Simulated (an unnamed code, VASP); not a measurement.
**Cross-check of Mn3O4 (Hausmannite) between VASP and the unnamed code**

Aim: how closely do two programs agree when they are given the same cell, functional and k mesh?

Main program and level: unnamed code; plane waves, with VASP 6.6.1 beside it; single point at PBE, DFT+U.

In doubt: warnings of the run leave room for a lower electronic state, so energies may not be the lowest and differences between runs may mislead.

## Step 1: Starting point

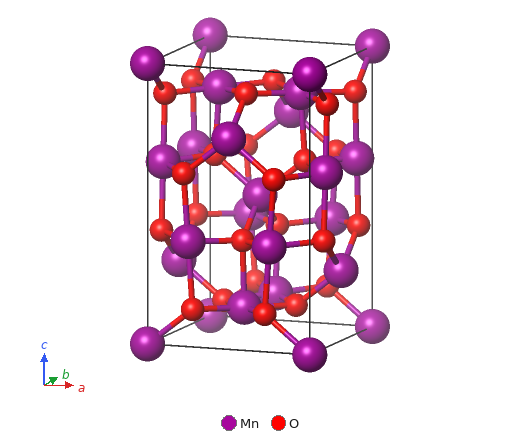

The cell as given, slightly off an axis (manganese purple, oxygen red). This picture shows the conventional cell, with its axes. Some periodic images of atoms are drawn too.

As a file:

```xyz
14
Lattice="-2.8825 2.8825 4.7210 2.8825 -2.8825 4.7210 2.8825 2.8825 -4.7210" Properties=species:S:1:pos:R:3 pbc="T T T"
Mn    0.0000    0.0000    0.0000
Mn    0.0000    2.8825    2.3605
Mn    0.0000    1.4412    5.9013
Mn    1.4413    0.0000    3.5408
Mn    2.8825    1.4412    1.1803
Mn    1.4413    2.8825   -1.1803
O     0.0000    1.2810    3.6248
O     1.6015    0.0000    1.2643
O     2.8825    1.6015   -1.0962
O     4.1635    0.0000    1.2643
O     2.8825   -1.2810    3.4567
O     1.6015    2.8825    1.0962
O     2.8825    1.2810    3.4567
O     1.2810    0.0000    5.8172
```

## Step 2: VASP: single point, PBE, DFT+U

A single point gives forces, pressure and levels at one fixed geometry, so differences don't come from the geometry; what else differs is listed under the comparison.

Lines of VASP's logs that name or quote its potential files are left out.

Contents of INCAR:

```
SYSTEM = Mn3O4
PREC = Normal
ENCUT = 480
EDIFF = 1E-06
NELM = 150
ISMEAR = -1
SIGMA = 0.05
LREAL = .FALSE.
ALGO = Normal
GGA = PE
NBANDS = 85
ISPIN = 2
MAGMOM = 4.5 -4.5 4.5 4.5 4.5 4.5 0 0 0 0 0 0 0 0
LDAU = .TRUE.
LDAUTYPE = 2
LDAUL = 2 -1
LDAUU = 4 0
LDAUJ = 0 0
LDAUPRINT = 1
LASPH = .TRUE.
LMAXMIX = 4
LORBIT = 11
LWAVE = .FALSE.
LCHARG = .FALSE.
KPAR = 4
AMIX = 0.2
BMIX = 1E-04
AMIX_MAG = 0.8
BMIX_MAG = 1E-04
```

Contents of POSCAR:

```
Mn3O4
1.0
   -2.8825000000      2.8825000000      4.7210000000
    2.8825000000     -2.8825000000      4.7210000000
    2.8825000000      2.8825000000     -4.7210000000
Mn O
6 8
Direct
    0.0000000000      0.0000000000      0.0000000000
    0.7500000000      0.2500000000      0.5000000000
    0.8750000000      0.6250000000      0.2500000000
    0.3750000000      0.6250000000      0.2500000000
    0.3750000000      0.6250000000      0.7500000000
    0.3750000000      0.1250000000      0.7500000000
    0.6061000000      0.3839000000      0.2222000000
    0.1339000000      0.4117000000      0.2778000000
    0.1617000000      0.3839000000      0.7778000000
    0.1339000000      0.8561000000      0.7222000000
    0.1439000000      0.8661000000      0.2778000000
    0.6161000000      0.3939000000      0.7778000000
    0.5883000000      0.8661000000      0.7222000000
    0.6161000000      0.8383000000      0.2222000000
```

Contents of KPOINTS:

```
Automatic mesh
0
Gamma
6 6 6
0 0 0
```

The projector-augmented-wave data sets are Mn_pv and O (PBE family, release 64).

Launch:

```console
$ mpirun -np 4 vasp_std
```

Numbers of over 12 decimals in the logs are rounded to 6 here.

The program printed:

```text
[banner, memory and clock lines left out]
running    4 mpi-ranks, on    1 nodes
 distrk:  each k-point on    1 cores,    4 groups
 distr:  one band on    1 cores,    1 groups

 POSCAR found type information on POSCAR MnO
 POSCAR found :  2 types and      14 ions
 LDA part: xc-table for (Slater+PW92), standard interpolation
 POSCAR, INCAR and KPOINTS ok, starting setup
 FFT: planning ... GRIDC
 FFT: planning ... GRID_SOFT
 FFT: planning ... GRID
 WAVECAR not read
 entering main loop
       N       E                     dE             d eps       ncg     rms          rms(c)
DAV:   1     0.182046995792E+04    0.18205E+04   -0.64425E+04 10520   0.171E+03
DAV:   2     0.131819357713E+03   -0.16887E+04   -0.15486E+04 10352   0.530E+02
DAV:   3    -0.109699028954E+03   -0.24152E+03   -0.23046E+03 11289   0.204E+02
DAV:   4    -0.122528366105E+03   -0.12829E+02   -0.12660E+02 11592   0.454E+01
DAV:   5    -0.122725959816E+03   -0.19759E+00   -0.19725E+00 11239   0.636E+00    0.510E+01
DAV:   6    -0.107456769845E+03    0.15269E+02   -0.45621E+01 12830   0.404E+01    0.369E+01
DAV:   7    -0.106393813772E+03    0.10630E+01   -0.20525E+01 12943   0.249E+01    0.317E+01
DAV:   8    -0.106464353535E+03   -0.70540E-01   -0.45639E+00 10918   0.176E+01    0.212E+01
DAV:   9    -0.106547799713E+03   -0.83446E-01   -0.20482E+00 11689   0.167E+01    0.173E+01
DAV:  10    -0.106303249467E+03    0.24455E+00   -0.64789E-01 11814   0.777E+00    0.391E+00
DAV:  11    -0.106301694911E+03    0.15546E-02   -0.26782E-01 13003   0.313E+00    0.782E-01
DAV:  12    -0.106301479982E+03    0.21493E-03   -0.29177E-02 10760   0.103E+00    0.623E-01
DAV:  13    -0.106300621352E+03    0.85863E-03   -0.56583E-03 10953   0.524E-01    0.418E-01
DAV:  14    -0.106300290692E+03    0.33066E-03   -0.55800E-03 11271   0.303E-01    0.250E-01
DAV:  15    -0.106300205657E+03    0.85035E-04   -0.51487E-04 11054   0.157E-01    0.113E-01
DAV:  16    -0.106300146126E+03    0.59531E-04   -0.33715E-04 12539   0.933E-02    0.492E-02
DAV:  17    -0.106300148603E+03   -0.24772E-05   -0.11586E-04 10754   0.638E-02    0.254E-02
DAV:  18    -0.106300146147E+03    0.24567E-05   -0.13657E-05 10634   0.232E-02    0.216E-02
DAV:  19    -0.106300145448E+03    0.69890E-06   -0.65203E-06  9838   0.151E-02
   1 F= -.10630015E+03 E0= -.10630014E+03  d E =-.330191E-05  mag=    16.0000
```

From OUTCAR (step 2):

```text
ion  position               nearest neighbor table
   1  0.000  0.000  0.000-  10 2.04  11 2.04   8 2.04  13 2.04
   2  0.750  0.250  0.500-   7 2.04  12 2.04   9 2.04  14 2.04
   3  0.875  0.625  0.250-   8 1.93  14 1.93  12 1.93  10 1.93   7 2.28  11 2.28   5 2.88   5 2.88
                             6 3.12   4 3.12   4 3.12   6 3.12
   4  0.375  0.625  0.250-   7 1.93  11 1.93   9 1.93  13 1.93   8 2.28  14 2.28   6 2.88   6 2.88
                             3 3.12   5 3.12   5 3.12   3 3.12
   5  0.375  0.625  0.750-  10 1.93  12 1.93   8 1.93  14 1.93  13 2.28   9 2.28   3 2.88   3 2.88
                             6 3.12   4 3.12   6 3.12   4 3.12
   6  0.375  0.125  0.750-   9 1.93  13 1.93  11 1.93   7 1.93  12 2.28  10 2.28   4 2.88   4 2.88
                             5 3.12   5 3.12   3 3.12   3 3.12
   7  0.606  0.384  0.222-   4 1.93   6 1.93   2 2.04   3 2.28
   8  0.134  0.412  0.278-   3 1.93   5 1.93   1 2.04   4 2.28
   9  0.162  0.384  0.778-   6 1.93   4 1.93   2 2.04   5 2.28
  10  0.134  0.856  0.722-   3 1.93   5 1.93   1 2.04   6 2.28
  11  0.144  0.866  0.278-   4 1.93   6 1.93   1 2.04   3 2.28
  12  0.616  0.394  0.778-   3 1.93   5 1.93   2 2.04   6 2.28
  13  0.588  0.866  0.722-   6 1.93   4 1.93   1 2.04   5 2.28
  14  0.616  0.838  0.222-   3 1.93   5 1.93   2 2.04   4 2.28

  LATTYP: Found a body centered tetragonal cell.
 ALAT       =     5.7650000000
 C/A-ratio  =     1.6378143972

 Subroutine GETGRP returns: Found 16 space group operations
 (whereof  8 operations were pure point group operations)

The static configuration has the point symmetry D_2d.
 The point group associated with its full space group is D_4h.

 Found     30 irreducible k-points:

   k-points           NKPTS =     30   k-points in BZ     NKDIM =     30   number of bands    NBANDS=     85

   dimension x,y,z NGX =    36 NGY =   36 NGZ =   36
   dimension x,y,z NGXF=    72 NGYF=   72 NGZF=   72

   ENCUT  =  480.0 eV  35.28 Ry    5.94 a.u.  11.14 11.14 11.14*2*pi/ulx,y,z

   NELECT =     126.0000    total number of electrons

 k-points in reciprocal lattice and weights: Automatic mesh
   0.00000000  0.00000000  0.00000000       0.005
   0.16666667  0.00000000 -0.00000000       0.037
   0.33333333 -0.00000000  0.00000000       0.037
   0.50000000  0.00000000  0.00000000       0.019
   0.16666667  0.16666667 -0.00000000       0.037
   0.33333333  0.16666667  0.00000000       0.074
   0.50000000  0.16666667  0.00000000       0.074
  -0.33333333  0.16666667 -0.00000000       0.074
  -0.16666667  0.16666667  0.00000000       0.019
[...]
-0.33333333 -0.33333333  0.33333333       0.009
   0.50000000  0.50000000  0.50000000       0.005

atom =   1  type =  1  l = 2

 onsite density matrix

spin component  1

  0.9384  0.0000  0.0000  0.0000 -0.0000
  0.0000  0.9397  0.0000  0.0000 -0.0000
  0.0000  0.0000  0.9446  0.0000  0.0000
  0.0000  0.0000  0.0000  0.9397  0.0000
 -0.0000 -0.0000  0.0000  0.0000  0.9530

spin component  2

  0.0192 -0.0000  0.0000  0.0000  0.0000
 -0.0000  0.0656  0.0000  0.0000  0.0000
  0.0000  0.0000  0.0235  0.0000  0.0000
  0.0000  0.0000  0.0000  0.0656 -0.0000
  0.0000  0.0000  0.0000 -0.0000  0.0561

 occupancies and eigenvectors

  o =  0.0192  v =  0.0000  0.0000  0.0000  0.0000  0.0000  1.0000  0.0000  0.0000  0.0000  0.0000      0.0000  0.0000  0.0000  0.0000  0.0000  0.0000  0.0000  0.0000  0.0000  0.0000
  o =  0.0235  v =  0.0000  0.0000  0.0000  0.0000  0.0000  0.0000 -0.0000 -1.0000 -0.0000  0.0000      0.0000  0.0000  0.0000  0.0000  0.0000  0.0000  0.0000  0.0000  0.0000  0.0000
  o =  0.0561  v =  0.0000  0.0000  0.0000  0.0000  0.0000  0.0000 -0.0000 -0.0000  0.0000 -1.0000      0.0000  0.0000  0.0000  0.0000  0.0000  0.0000  0.0000  0.0000  0.0000  0.0000
  o =  0.0656  v =  0.0000  0.0000  0.0000  0.0000  0.0000  0.0000 -0.8366  0.0000 -0.5477  0.0000      0.0000  0.0000  0.0000  0.0000  0.0000  0.0000  0.0000  0.0000  0.0000  0.0000
[...]
o =  0.9791  v =  0.0000 -0.0000  0.9923  0.0946 -0.0802  0.0000  0.0000  0.0000  0.0000  0.0000      0.0000  0.0000  0.0000  0.0000  0.0000  0.0000  0.0000  0.0000  0.0000  0.0000

 average (electrostatic) potential at core
       1 -68.5041       2 -68.2045       3 -69.9680       4 -69.9680       5 -69.9680
       6 -69.9680       7 -69.7840       8 -69.8453       9 -69.7840      10 -69.8453
      11 -69.8453      12 -69.7840      13 -69.8453      14 -69.7840

 E-fermi :   5.6841

 spin component 1
 k-point     1 :       0.0000    0.0000    0.0000
  band No.  band energies     occupation
    ...
     67       3.8274      1.00000
     68       4.9774      1.00000
     69       5.0680      1.00000
     70       5.0680      1.00000
     71       5.1729      0.99996
     72       7.0714      0.00000
     73       7.0714      0.00000
     74       7.3917      0.00000
     75       7.4184      0.00000
     76       8.1727      0.00000
    ...

 k-point     2 :       0.1667    0.0000   -0.0000
  band No.  band energies     occupation
    ...
     67       3.8502      1.00000
     68       4.8579      1.00000
     69       4.9443      1.00000
     70       4.9813      1.00000
     71       5.1351      0.99998
     72       6.9686      0.00000
     73       6.9992      0.00000
     74       7.2295      0.00000
     75       7.3957      0.00000
     76       8.5605      0.00000
    ...

 k-point     3 :       0.3333   -0.0000    0.0000
  band No.  band energies     occupation
    ...
     67       3.9118      1.00000
     68       4.5211      1.00000
     69       4.7104      1.00000
     70       4.7691      1.00000
     71       5.1052      0.99999
     72       6.7832      0.00000
     73       6.8388      0.00000
     74       6.9197      0.00000
     75       7.3696      0.00000
     76       9.3696      0.00000
    ...

 k-point     4 :       0.5000    0.0000    0.0000
  band No.  band energies     occupation
    ...
     67       3.9759      1.00000
     68       4.3383      1.00000
     69       4.5744      1.00000
     70       4.6201      1.00000
     71       5.0926      0.99999
     72       6.6970      0.00000
     73       6.7380      0.00000
     74       6.7906      0.00000
     75       7.3571      0.00000
     76       9.6881      0.00000
    ...

 k-point     5 :       0.1667    0.1667   -0.0000
  band No.  band energies     occupation
    ...
     67       3.8465      1.00000
     68       4.6255      1.00000
     69       4.7181      1.00000
     70       4.8826      1.00000
     71       5.0979      0.99999
     72       6.8478      0.00000
     73       6.9215      0.00000
     74       7.1499      0.00000
     75       7.2400      0.00000
     76       9.0707      0.00000
    ...

 k-point     6 :       0.3333    0.1667    0.0000
  band No.  band energies     occupation
    ...
     67       3.9241      1.00000
     68       4.3610      1.00000
     69       4.5137      1.00000
     70       4.7127      1.00000
     71       5.0503      1.00000
     72       6.6344      0.00000
     73       6.7518      0.00000
     74       6.8469      0.00000
     75       7.1473      0.00000
     76       9.7370      0.00000
    ...

  Total       10.3375556     10.3375556      5.9261596      0.0000000      0.0000000      0.0000000
  in kB      105.5591334    105.5591334     60.5133647      0.0000000      0.0000000      0.0000000
  external PRESSURE =      90.5438771 kB  Pullay stress =       0.0000000 kB

  energy-cutoff  :      480.00
  volume of cell :      156.90
      direct lattice vectors                 reciprocal lattice vectors
    -2.882500000  2.882500000  4.721000000     0.000000000  0.173460538  0.105909765
     2.882500000 -2.882500000  4.721000000     0.173460538  0.000000000  0.105909765
     2.882500000  2.882500000 -4.721000000     0.173460538  0.173460538  0.000000000

 POSITION                                       TOTAL-FORCE (eV/Angst)
 -----------------------------------------------------------------------------------
      0.00000      0.00000      0.00000        -0.000000     -0.000000     -0.000000
      0.00000      2.88250      2.36050        -0.000000     -0.000000      0.000000
      0.00000      1.44125      5.90125        -0.000000     -0.183919     -0.065261
      1.44125     -0.00000      3.54075        -0.183919     -0.000000      0.065261
      2.88250      1.44125      1.18025        -0.000000      0.183919     -0.065261
      1.44125      2.88250     -1.18025         0.183919     -0.000000      0.065261
      0.00000      1.28098      3.62478        -0.000000      0.425803      0.046962
      1.60152     -0.00000      1.26428        -0.410571     -0.000000      0.008069
      2.88250      1.60152     -1.09622        -0.000000     -0.425803      0.046962
      4.16348      0.00000      1.26428         0.410571     -0.000000      0.008069
      2.88250     -1.28098      3.45672        -0.000000     -0.410571     -0.008069
      1.60152      2.88250      1.09622        -0.425803     -0.000000     -0.046962
      2.88250      1.28098      3.45672        -0.000000      0.410571     -0.008069
      1.28098      0.00000      5.81722         0.425803     -0.000000     -0.046962
 -----------------------------------------------------------------------------------
    total drift:                               -0.000000      0.000000     -0.000000

  FREE ENERGIE OF THE ION-ELECTRON SYSTEM (eV)
  ---------------------------------------------------
  free  energy   TOTEN  =      -106.3001454476 eV

  energy  without entropy=     -106.3001421457  energy(sigma->0) =     -106.30014380

 total charge
# of ion       s       p       d       tot
------------------------------------------
    1        0.234   6.224   4.925  11.382
    2        0.229   6.218   4.957  11.404
    3        0.303   6.345   4.855  11.502
    4        0.303   6.345   4.855  11.502
    5        0.303   6.345   4.855  11.502
    6        0.303   6.345   4.855  11.502
    7        1.563   3.496   0.000   5.059
    8        1.565   3.495   0.000   5.059
    9        1.563   3.496   0.000   5.059
   10        1.565   3.495   0.000   5.059
   11        1.565   3.495   0.000   5.059
   12        1.563   3.496   0.000   5.059
   13        1.565   3.495   0.000   5.059
   14        1.563   3.496   0.000   5.059
--------------------------------------------------
tot         14.186  65.782  29.300 109.268

 magnetization (x)
# of ion       s       p       d       tot
------------------------------------------
    1        0.036   0.056   4.476   4.568
    2       -0.021  -0.043  -4.458  -4.521
    3        0.038   0.032   3.785   3.856
    4        0.038   0.032   3.785   3.856
    5        0.038   0.032   3.785   3.856
    6        0.038   0.032   3.785   3.856
    7        0.003   0.001   0.000   0.004
    8        0.007   0.005   0.000   0.012
    9        0.003   0.001   0.000   0.004
   10        0.007   0.005   0.000   0.012
   11        0.007   0.005   0.000   0.012
   12        0.003   0.001   0.000   0.004
   13        0.007   0.005   0.000   0.012
   14        0.003   0.001   0.000   0.004
--------------------------------------------------
tot          0.209   0.166  15.160  15.535

[... 6 further parts left out ...]
```

The run ends at a pressure of 9.05 GPa, with forces up to 0.43 eV/Å.

(Continued in part 2 of 2.)

[Lines on the potential files, build, host, timing and source positions are cut from VASP's logs without a mark.]

[Logs are printed without paths, hosts, clocks, repeated set-up lines and the standing remarks that a program may print on its own settings, such as how far it seeks lower states.]

[Hosts, paths, dates, database ids (printed as entryN), source tags and the programs' standing remarks are cut or masked in the printed files.]
